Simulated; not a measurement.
# How the atoms of LaAgSb₂ vibrate

LaAgSb₂, tetragonal, space group P4/nmm (No. 129), a = 4.387 Å and c = 10.597 Å. The arrows show how the atoms move in three of the vibrations at the zone centre; half a period later all arrows turn round. Modes computed with PBEsol, with spin–orbit coupling by linear response (a plane-wave cutoff of 600 eV and 10 × 10 × 4 k-points), at the computed lattice constants.

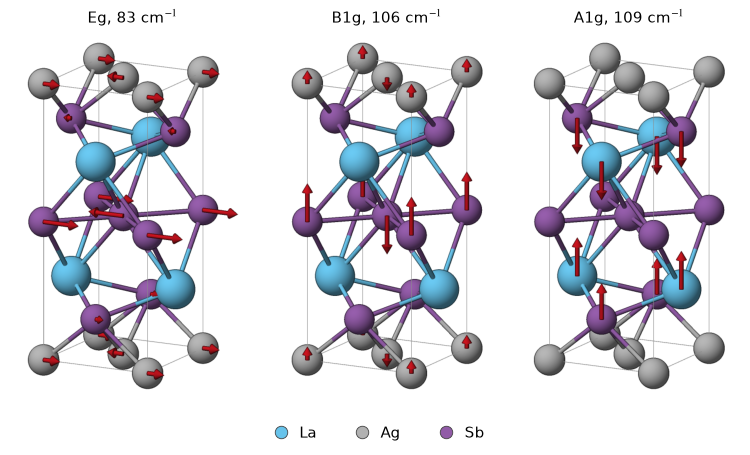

The Eg mode at 83 cm⁻¹ is twofold, so the motion can also point elsewhere; in it Sb has 84 % of the kinetic energy. The B1g mode at 106 cm⁻¹: only Ag and Sb atoms move. The A1g mode at 109 cm⁻¹: the Ag atoms stay at rest and the La atoms and the Sb atoms move.

Measured cost: 74 s on 1 × NVIDIA GB200 (shared by up to 2 runs) with 16 threads of Arm Neoverse V2, shared host (DFPT phonons, PBEsol, spin-orbit, LaAgSb2, 8 atoms, k-mesh 10×10×4, cutoff 600 eV).
